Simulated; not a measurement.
# EuLu₅Ni₂₄B₆: single-point calculation (part 1 of 2)

EuLu₅Ni₂₄B₆ (36 atoms in the cell), computed with DFT PBE, scalar-relativistic, plane waves, PAW, spin-polarised.

The structure derives from a Materials Project entry. It belongs to a series of runs on one base structure; here: search for the state of the open shells. Figures and captions count atoms from 1; the log counts them from 0 in places.

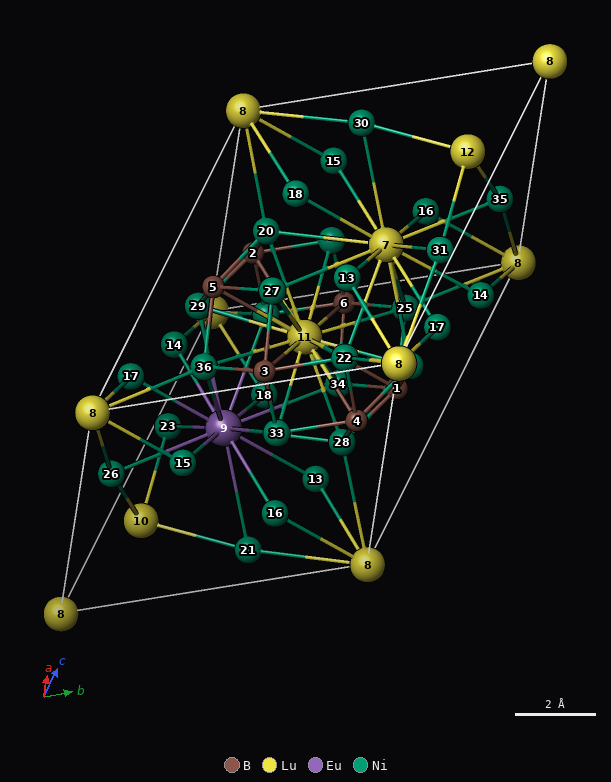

**Figure 1.** The input geometry (ball-and-stick view of the cell of the calculation, seen at an oblique angle; atoms are numbered from 1 in the order of the input). An atom can appear more than once, as a periodic image.

**The input**
```yaml
crystal:
  lattice:
    - [-2.4801573783, 4.2957585899, 6.9328197374]
    - [-2.4801573783, -4.2957585899, 6.9328197374]
    - [4.9603147565, 0.0, 6.9328197374]
  atoms:
    - { symbol: B, position: [0.1679276402, 0.8368654356, 0.495470085] }
    - { symbol: B, position: [0.5042877542, 0.1692186675, 0.8286247213] }
    - { symbol: B, position: [0.8321232232, 0.4992551647, 0.1650829065] }
    - { symbol: B, position: [0.4989441975, 0.8313600598, 0.1697602959] }
    - { symbol: B, position: [0.8328152555, 0.1679316907, 0.4986617744] }
    - { symbol: B, position: [0.1662803233, 0.4979175956, 0.8358756097] }
    - { symbol: Lu, position: [0.6678438225, 0.6661521492, 0.6660276445] }
    - { symbol: Lu, position: [-0.0009114009, 0.0037865673, -0.0029837247] }
    - { symbol: Eu, position: [0.3349990737, 0.3329375189, 0.3355073909], spin: 6.0 }
    - { symbol: Lu, position: [0.1652308847, 0.1632971949, 0.1689984081] }
    - { symbol: Lu, position: [0.5011654457, 0.5000512146, 0.4983267933] }
    - { symbol: Lu, position: [0.8333188269, 0.8314954506, 0.8372531897] }
    - { symbol: Ni, position: [0.9970441231, 0.6673846428, 0.3373033244], spin: -0.17 }
    - { symbol: Ni, position: [0.3277359796, 1.0085638483, 0.6691186195], spin: -0.17 }
    - { symbol: Ni, position: [0.6689114326, 0.3320691541, -0.0024991373], spin: -0.17 }
    - { symbol: Ni, position: [0.330330625, 0.6654916868, 1.0014733279], spin: -0.17 }
    - { symbol: Ni, position: [0.6699524934, 0.9948819125, 0.3380224755], spin: -0.17 }
    - { symbol: Ni, position: [0.0004441171, 0.3370165714, 0.6671913062], spin: -0.17 }
    - { symbol: Ni, position: [0.4020688259, 0.9015162782, 0.4037609721] }
    - { symbol: Ni, position: [0.7380995286, 0.2344604281, 0.7346501953] }
    - { symbol: Ni, position: [0.0653914868, 0.5705841707, 0.072725377] }
    - { symbol: Ni, position: [0.7343516474, 0.7359382561, 0.2365555388] }
    - { symbol: Ni, position: [0.068575065, 0.0679006832, 0.5613142658] }
    - { symbol: Ni, position: [0.398046834, 0.3992873367, 0.9038921132] }
    - { symbol: Ni, position: [0.2313765324, 0.7400207494, 0.7354773682] }
    - { symbol: Ni, position: [0.5650664831, 0.072695122, 0.0727525087] }
    - { symbol: Ni, position: [0.9054146893, 0.4027113623, 0.3981809806] }
    - { symbol: Ni, position: [0.2663733635, 0.7618548632, 0.2639831944] }
    - { symbol: Ni, position: [0.604205257, 0.092851763, 0.5991883383] }
    - { symbol: Ni, position: [0.9314026425, 0.4284243867, 0.932636943] }
    - { symbol: Ni, position: [0.9312044104, 0.9318590303, 0.4296294611] }
    - { symbol: Ni, position: [0.2659079481, 0.2649961261, 0.7685381644] }
    - { symbol: Ni, position: [0.5993484286, 0.5948369542, 0.1000198486] }
    - { symbol: Ni, position: [0.0919086923, 0.6022901808, 0.6003469164] }
    - { symbol: Ni, position: [0.429957177, 0.9305477749, 0.9329004138] }
    - { symbol: Ni, position: [0.7676005845, 0.2606807182, 0.261644195] }
basis:
  ecutwfc: 420
kpoints:
  mp_grid: { grid: [1, 1, 1], shift: [0.0, 0.0, 0.0] }
hamiltonian:
  xc: pbe
scf:
  occupations: { method: gaussian, width: 0.05 }
output:
  forces: true
  stress: true
  eigenvalues: true
  populations: true
  hubbard: { sites: [{ species: Eu, l: f }] }
magnetization:
  spin_polarized: true
```

Hardware: 8 threads of Intel Xeon (Granite Rapids), 32 GiB of memory available, shared host.

Run as:
```bash
dft run input.yaml --threads 8 --pin off --max-ram 14336MiB --backend cpu --events-out ev --progress --plain --runs-dir out
```

**What the program printed**
```
Warning: where an SCF of this run starts from atoms to list the orders of its open shells, Eu (site 8, from 0) starts with 6.32 μB on its 4f shell, in the place of the 6.00 μB that the deck gives it: an open f shell starts with all that it can hold by Hund's first rule. To start from spheres of the given moment, type scf.initial_density.shell_occupations: []
Lu: projections on atomic orbitals take those of the free atom [Kr 4d10] 4f14 5s2 5p6 5d1 6s2, of charge +0.00 (hamiltonian.pseudopotentials.projection_atoms); the dataset's partial waves leave at most 5.1e-5 of an orbital's norm unspanned inside its sphere
Eu: projections on atomic orbitals take those of the free atom [Kr 4d10] 4f7 5s2 5p6 5d0 6s2, of charge +0.00 (hamiltonian.pseudopotentials.projection_atoms); the dataset's partial waves leave at most 1.0e-3 of an orbital's norm unspanned inside its sphere
Engine: dft, x86_64-unknown-linux-gnu
Pseudopotentials: kind: paw
Pseudopotential: B, paw, valence charge 3, recommended cutoff 420 eV (normal), B.paw
Pseudopotential: Lu, paw, valence charge 25, recommended cutoff 420 eV (normal), Lu.paw
Pseudopotential: Eu, paw, valence charge 17, recommended cutoff 420 eV (normal), Eu.paw
Pseudopotential: Ni, paw, valence charge 18, recommended cutoff 420 eV (normal), Ni.paw
Functional definition: PBE
  parameter kappa = 0.804
  parameter beta = 0.06672455060314922
  exchange = pbe_x(kappa = kappa, mu = beta*pi^2/3)
  correlation = pbe_c(beta = beta)
Crystal: 36 atoms, lattice volume = 443.180 Å³
Basis set: ecut = 420 eV, 8675 PW (Γ), exchange–correlation on 120×120×120 points (8 copies of the dense FFT grid, shifted against one another)
Bands: 360, of which v1, the nominal top of the filled ones, is band 296 counted from 1 (295 counted from 0)
Symmetry: 1 space group operations
Space group: P1 (ITA 1), of the structure as read, at distance tolerance 7.6e-5 Å
Magnetic group: BNS 1.1 (UNI 1), of the structure as read, at distance tolerance 7.6e-5 Å
k-points: 1
Non-local potential: B, projectors of the file, l = 0: 2, l = 1: 2, l = 2: 1
Non-local potential: Lu, projectors of the file, l = 0: 3, l = 1: 2, l = 2: 2, l = 3: 3
Non-local potential: Eu, projectors of the file, l = 0: 3, l = 1: 2, l = 2: 2, l = 3: 3
Non-local potential: Ni, projectors of the file, l = 0: 3, l = 1: 2, l = 2: 3, l = 3: 1
PAW form: soft (Blöchl's): semilocal exchange-correlation on the pseudo side does not see the compensation charge
PAW one-centre angular grid: B, 110 points (default); XC on 64 Gauss nodes
PAW one-centre angular grid: Lu, 590 points (default); XC on 64 Gauss nodes
PAW one-centre angular grid: Eu, 590 points (default); XC on 64 Gauss nodes
PAW one-centre angular grid: Ni, 590 points (default); XC on 64 Gauss nodes
Initial density: superposition of atomic densities (chi_scale 0.1, normalization cell, long waves kept (reshape's long-wave potential 0.05 eV rms))
Starting moments: Σ|m| = 7.02 μB on 7 of 36 sites
Initial wavefunctions: pseudopotential atomic-orbital guess
Functional: x = pbe(κ = 0.804, μ = 0.2195149727645171), c = pbe(β = 0.06672455060314922)
SCF iter   1: F=—  HF=-223549.316842 eV  |F-HF|=—  |Δ(HF+E_count)|=         —  Δρ=1.35e-1 (↑1.35e-1 ↓7.69e-2)  dr2=1.62e2  dr2_m=8.45e0  M=-1.555 μB ∫|m|=14.938 μB  β_m=0.30  ethr=3.10e-3  ⟨swp⟩=5.0  Hψ=3061  notcnv=0
Mixer restart at iter 1: flushing history
preconditioner: auto → Kerker (q_TF=auto, 2.863 Å⁻¹)  [metal: Δε(μ)=0.019 eV  Ē_g=8.993 eV  σ=0.050 eV  W_gap=0.22  n_scr=168 (ndim 8)  ℏωp=34.7 eV  f_vac=0.000  D(μ)=46.80/eV (n_scr^D=608)]
spin=Collinear: Kerker preconditioning applied to the charge; magnetization (m = ρ↑ − ρ↓) channel mixes plain (no charge-response kernel on spin).
SCF iter   2: F=—  HF=-223503.702791 eV  |F-HF|=—  |Δ(HF+E_count)|=    4.56e1  Δρ=3.31e-2 (↑2.92e-2 ↓3.31e-2)  dr2=1.94e1  dr2_m=1.17e0  M=4.351 μB ∫|m|=9.701 μB  β_m=0.29  ethr=3.10e-3  ⟨swp⟩=3.5  Hψ=1462  notcnv=0  defer=105
preconditioner: auto → Resta (q_TF=auto, 2.863 Å⁻¹)  ε∞=16.8  [insulator: Δε(μ)=0.069 eV  Ē_g=8.741 eV  σ=0.050 eV  W_gap=0.67  n_scr=168 (ndim 8)  ℏωp=34.7 eV  f_vac=0.000  D(μ)=20.76/eV (n_scr^D=168)  ε∞_Penn≈16.8]
spin=Collinear: Resta preconditioning applied to the charge; magnetization (m = ρ↑ − ρ↓) channel mixes plain (no charge-response kernel on spin).
SCF iter   3: F=—  HF=-223511.112980 eV  |F-HF|=—  |Δ(HF+E_count)|=    7.41e0  Δρ=2.21e-2 (↑2.18e-2 ↓2.21e-2)  dr2=9.12e0  dr2_m=6.96e-1  M=4.091 μB ∫|m|=10.095 μB  β_m=0.60  ethr=3.10e-3  ⟨swp⟩=3.5  Hψ=1453  notcnv=0  defer=105
SCF iter   4: F=—  HF=-223529.781586 eV  |F-HF|=—  |Δ(HF+E_count)|=    1.87e1  Δρ=3.91e-2 (↑3.91e-2 ↓2.97e-2)  dr2=1.50e1  dr2_m=6.50e-1  M=5.771 μB ∫|m|=8.724 μB  β_m=0.57  ethr=1.54e-3  ⟨swp⟩=3.0  Hψ=1255  notcnv=0  defer=111
SCF iter   5: F=—  HF=-223531.590489 eV  |F-HF|=—  |Δ(HF+E_count)|=    1.81e0  Δρ=2.39e-2 (↑2.39e-2 ↓1.87e-2)  dr2=7.10e0  dr2_m=9.58e-2  M=4.514 μB ∫|m|=9.704 μB  β_m=0.55  ethr=1.54e-3  ⟨swp⟩=3.0  Hψ=1062  notcnv=0  defer=111
SCF iter   6: F=—  HF=-223532.779348 eV  |F-HF|=—  |Δ(HF+E_count)|=    1.19e0  Δρ=1.37e-2 (↑7.68e-3 ↓1.37e-2)  dr2=6.88e-1  dr2_m=3.54e-1  M=5.576 μB ∫|m|=8.984 μB  β_m=0.45  ethr=1.20e-3  ⟨swp⟩=3.5  Hψ=1251  notcnv=0  defer=107
SCF iter   7: F=—  HF=-223532.805744 eV  |F-HF|=—  |Δ(HF+E_count)|=   2.64e-2  Δρ=7.75e-3 (↑6.55e-3 ↓7.75e-3)  dr2=2.52e-1  dr2_m=1.75e-1  M=5.540 μB ∫|m|=9.010 μB  β_m=0.73  ethr=1.16e-4  ⟨swp⟩=3.0  Hψ=1340  notcnv=0  defer=107
SCF iter   8: F=—  HF=-223532.929512 eV  |F-HF|=—  |Δ(HF+E_count)|=   1.24e-1  Δρ=6.19e-3 (↑6.19e-3 ↓4.19e-3)  dr2=3.14e-1  dr2_m=1.77e-2  M=5.705 μB ∫|m|=9.016 μB  β_m=0.56  ethr=4.26e-5  ⟨swp⟩=3.0  Hψ=1552  notcnv=0  defer=107
SCF iter   9: F=—  HF=-223532.815991 eV  |F-HF|=—  |Δ(HF+E_count)|=   1.14e-1  Δρ=1.80e-3 (↑1.80e-3 ↓1.13e-3)  dr2=1.97e-2  dr2_m=4.30e-3  M=5.618 μB ∫|m|=9.062 μB  β_m=0.54  ethr=4.26e-5  ⟨swp⟩=3.0  Hψ=1610  notcnv=0  defer=109
SCF iter  10: F=—  HF=-223532.817014 eV  |F-HF|=—  |Δ(HF+E_count)|=   1.02e-3  Δρ=1.07e-3 (↑1.07e-3 ↓7.93e-4)  dr2=9.65e-3  dr2_m=1.62e-3  M=5.556 μB ∫|m|=9.083 μB  β_m=0.77  ethr=3.33e-6  ⟨swp⟩=2.0  Hψ=1311  notcnv=0  defer=109
SCF iter  11: F=—  HF=-223532.822831 eV  |F-HF|=—  |Δ(HF+E_count)|=   5.82e-3  Δρ=1.64e-3 (↑1.64e-3 ↓1.20e-3)  dr2=2.37e-2  dr2_m=1.49e-3  M=5.527 μB ∫|m|=9.104 μB  β_m=0.64  ethr=1.63e-6  ⟨swp⟩=2.5  Hψ=1327  notcnv=0  defer=109
SCF iter  12: F=—  HF=-223532.822277 eV  |F-HF|=—  |Δ(HF+E_count)|=   5.54e-4  Δρ=6.47e-4 (↑6.47e-4 ↓5.77e-4)  dr2=4.47e-3  dr2_m=2.90e-4  M=5.516 μB ∫|m|=9.116 μB  β_m=0.60  ethr=1.63e-6  ⟨swp⟩=2.5  Hψ=1388  notcnv=0  defer=109
SCF iter  13: F=—  HF=-223532.822858 eV  |F-HF|=—  |Δ(HF+E_count)|=   5.82e-4  Δρ=3.30e-4 (↑3.30e-4 ↓2.30e-4)  dr2=6.30e-4  dr2_m=1.26e-4  M=5.497 μB ∫|m|=9.131 μB  β_m=0.60  ethr=7.55e-7  ⟨swp⟩=2.5  Hψ=1513  notcnv=0  defer=109
SCF iter  14: F=—  HF=-223532.822919 eV  |F-HF|=—  |Δ(HF+E_count)|=   6.02e-5  Δρ=3.23e-4 (↑3.23e-4 ↓2.63e-4)  dr2=7.17e-4  dr2_m=1.24e-4  M=5.484 μB ∫|m|=9.142 μB  β_m=0.51  ethr=1.06e-7  ⟨swp⟩=2.0  Hψ=1302  notcnv=0  defer=109
SCF iter  15: F=—  HF=-223532.822818 eV  |F-HF|=—  |Δ(HF+E_count)|=   1.00e-4  Δρ=1.53e-4 (↑1.53e-4 ↓1.18e-4)  dr2=1.04e-4  dr2_m=4.38e-5  M=5.486 μB ∫|m|=9.143 μB  β_m=0.61  ethr=1.06e-7  ⟨swp⟩=2.0  Hψ=1307  notcnv=0  defer=109
SCF iter  16: F=—  HF=-223532.822798 eV  |F-HF|=—  |Δ(HF+E_count)|=   2.01e-5  Δρ=1.23e-4 (↑1.23e-4 ↓7.61e-5)  dr2=1.02e-4  dr2_m=6.19e-6  M=5.483 μB ∫|m|=9.150 μB  β_m=0.67  ethr=1.76e-8  ⟨swp⟩=3.0  Hψ=1585  notcnv=0  defer=109
SCF iter  17: F=—  HF=-223532.822827 eV  |F-HF|=—  |Δ(HF+E_count)|=   2.83e-5  Δρ=5.35e-5 (↑5.35e-5 ↓3.83e-5)  dr2=1.56e-5  dr2_m=3.74e-6  M=5.482 μB ∫|m|=9.151 μB  β_m=0.65  ethr=1.73e-8  ⟨swp⟩=2.0  Hψ=1211  notcnv=0  defer=109
SCF iter  18: F=—  HF=-223532.820732 eV  |F-HF|=—  |Δ(HF+E_count)|=   2.09e-3  Δρ=3.56e-5 (↑3.56e-5 ↓2.91e-5)  dr2=8.75e-6  dr2_m=1.43e-6  M=5.481 μB ∫|m|=9.152 μB  β_m=0.51  ethr=2.64e-9  ⟨swp⟩=3.0  Hψ=1497  notcnv=0  defer=109
SCF iter  19: F=—  HF=-223532.820731 eV  |F-HF|=—  |Δ(HF+E_count)|=   1.54e-6  Δρ=1.14e-5 (↑1.01e-5 ↓1.14e-5)  dr2=1.69e-6  dr2_m=1.32e-7  M=5.481 μB ∫|m|=9.153 μB  β_m=0.53  ethr=1.48e-9  ⟨swp⟩=2.0  Hψ=1278  notcnv=0  defer=109
SCF iter  20: F=—  HF=-223532.820731 eV  |F-HF|=—  |Δ(HF+E_count)|=   1.23e-7  Δρ=1.13e-5 (↑1.13e-5 ↓8.67e-6)  dr2=1.21e-6  dr2_m=1.00e-7  M=5.481 μB ∫|m|=9.153 μB  β_m=0.50  ethr=2.86e-10  ⟨swp⟩=2.0  Hψ=1295  notcnv=0  defer=109
SCF iter  21: F=—  HF=-223532.820731 eV  |F-HF|=—  |Δ(HF+E_count)|=   3.15e-8  Δρ=9.27e-6 (↑7.45e-6 ↓9.27e-6)  dr2=5.26e-7  dr2_m=1.43e-7  M=5.481 μB ∫|m|=9.153 μB  β_m=0.48  ethr=2.04e-10  ⟨swp⟩=2.0  Hψ=1256  notcnv=0  defer=109
SCF iter  22: F=—  HF=-223532.820731 eV  |F-HF|=—  |Δ(HF+E_count)|=   5.91e-8  Δρ=4.11e-6 (↑4.11e-6 ↓2.92e-6)  dr2=9.13e-8  dr2_m=2.84e-8  M=5.481 μB ∫|m|=9.154 μB  β_m=0.54  ethr=8.88e-11  ⟨swp⟩=2.0  Hψ=1276  notcnv=0  defer=109
SCF iter  23: F=—  HF=-223532.820731 eV  |F-HF|=—  |Δ(HF+E_count)|=   1.92e-8  Δρ=3.13e-6 (↑3.13e-6 ↓2.30e-6)  dr2=8.25e-8  dr2_m=2.23e-9  M=5.481 μB ∫|m|=9.154 μB  β_m=0.46  ethr=1.54e-11  ⟨swp⟩=2.5  Hψ=1300  notcnv=0  defer=109
SCF iter  24: F=—  HF=-223532.820731 eV  |F-HF|=—  |Δ(HF+E_count)|=   6.55e-9  Δρ=1.92e-6 (↑1.92e-6 ↓1.30e-6)  dr2=2.37e-8  dr2_m=5.44e-9  M=5.480 μB ∫|m|=9.154 μB  β_m=0.56  ethr=1.39e-11  ⟨swp⟩=2.0  Hψ=1306  notcnv=0  defer=109
SCF iter  25: F=—  HF=-223532.820731 eV  |F-HF|=—  |Δ(HF+E_count)|=   3.58e-9  Δρ=8.55e-7 (↑8.55e-7 ↓5.76e-7)  dr2=5.01e-9  dr2_m=6.12e-10  M=5.480 μB ∫|m|=9.154 μB  β_m=0.56  ethr=4.00e-12  ⟨swp⟩=2.0  Hψ=1302  notcnv=0  defer=109
SCF iter  26: F=—  HF=-223532.820731 eV  |F-HF|=—  |Δ(HF+E_count)|=   6.46e-9  Δρ=5.09e-6 (↑5.09e-6 ↓1.44e-6)  dr2=1.64e-7  dr2_m=2.17e-8  M=5.481 μB ∫|m|=9.154 μB  β_m=0.61  ethr=1.00e-12  ⟨swp⟩=2.0  Hψ=1235  notcnv=0  defer=109
SCF iter  27: F=-223532.820731 eV  HF=-223532.820731 eV  |F-HF|=4.76e-8  |Δ(HF+E_count)|=   3.73e-9  Δρ=2.57e-6 (↑2.57e-6 ↓1.18e-6)  dr2=4.86e-8  dr2_m=6.52e-9  M=5.480 μB ∫|m|=9.154 μB  ethr=1.00e-12  ⟨swp⟩=11.5  Hψ=4593  notcnv=0
SCF 1 converged in 27 iterations: F = -223532.820731 eV  dr2 = 4.86e-8
  greatest PAW one-centre occupation: 1.001 electrons in one spin orbital (limit 2), on the Ni atom at site 13 (counted from 0), in its partial waves of l = 1
```

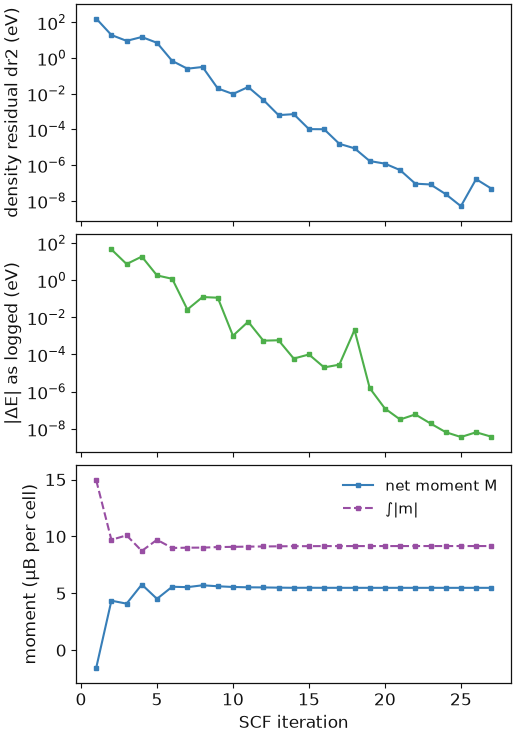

**Figure 2.** Convergence of the self-consistent field: density residual dr2, size of the energy change and magnetic moment against the SCF iteration. The residual falls unevenly and jumps up by a factor of two or more 2 times on the way down. The net moment goes from −1.6 to 5.5 μB per cell.

```
SCF converged after 27 iterations
Magnetization: 5.4804 μB (298.7402 up, 293.2598 down)
Absolute magnetization: 9.2190 μB (∫|ρ↑−ρ↓|, with the PAW one-centre terms)
Spin contamination: 1.5210 ħ² per cell (⟨S²⟩ above its minimum at these occupations)
Per-site moments (μB) at R_I (Å): [(0.00805951359417143, 0.8135377195393672), (0.00826344521727174, 0.824666001842323), (0.008322977709810027, 0.8204614008150442), (0.008662879625084632, 0.829857101347247), (0.008072329936288149, 0.8222079220193145), (0.00820051765901369, 0.8207882955966238), (0.012093154076139288, 1.1637682673876877), (0.012151145907264786, 1.1635403149485535), (6.450883756962379, 1.166216628748961), (0.011628169022610374, 1.151705759324617), (0.012856319687071675, 1.1693234364253124), (0.010354786986016768, 1.1680615519206856), (0.012471307353506007, 1.017431998764196), (-0.005215128247971899, 1.012466443315548), (-0.008636459365189949, 1.0150731638139967), (-0.008253895559029027, 1.0178718917024463), (-0.0013774230557213603, 1.008683944264092), (0.003022559682728008, 1.0143780088770507), (-0.09906166482110153, 0.8272216706291179), (-0.0900248639480698, 0.8254849940132873), (-0.1031533381801317, 0.8374627819032212), (-0.10357902609183754, 0.832707748259201), (-0.09966437451148319, 0.8135377195393672), (-0.10072426384189119, 0.8207882955966238), (-0.09797450234222728, 0.840053709273987), (-0.10752635647367145, 0.8486568208452265), (-0.10132959067054842, 0.8375232254568323), (-0.08278376253218282, 0.829857101347247), (-0.0782327732700452, 0.8235492338811777), (-0.07869539888159963, 0.8282196778504446), (-0.08218606760202868, 0.8354558728586877), (-0.0796617768231124, 0.8224679318940269), (-0.08318426178133785, 0.8204614008150442), (-0.08239986067411666, 0.8416900393504783), (-0.08433249269964718, 0.8389726471236619), (-0.08510498242551329, 0.8369918660765867)]
Free energy (F): -223532.820731 eV
Harris-Foulkes:  -223532.820731 eV  (|F-HF|=4.76e-8)
Internal energy: -223532.783026 eV  (E = F + TS)
E sigma→0 (E₀):  -223532.801878 eV
Entropy (-TS):   -0.037704 eV (-1.047 meV/atom)
Fermi energy:    17.092866 eV
--- Per-component energies (eV) ---
  E_band       = -6540.846179
  E_kinetic    = 9563.069712
  E_local      = -121928.845320  (includes V_loc(G=0)·N_el)
  E_nonlocal   = 18646.870576
  E_hartree    = 51319.655291
  E_xc         = -3518.892168
  E_vxc        = -4377.738368  (∫ρ·V_xc dr)
  E_paw        = -82839.609776  (= ΣΔE_a)
  E_vpaw       = -11083.519345  (= ΣTr[D̂ρ^β])
  E_aug_tail   = 0.012124  (compensation charges beyond the density's cutoff)
  E_ewald      = -94775.043466
  E_smearing   = -0.037704  (= −TS)
  E_closure    = -0.000000  (closes the sum)
  Σ components = -223532.820731   (vs F -223532.820731, Δ=0.00e0)
```

The PBE single point behind this (36 atoms in its input) took 13 s of wall time on 8 threads of Intel Xeon 6975P-C (Granite Rapids). The machine was shared, and the program was a development build.
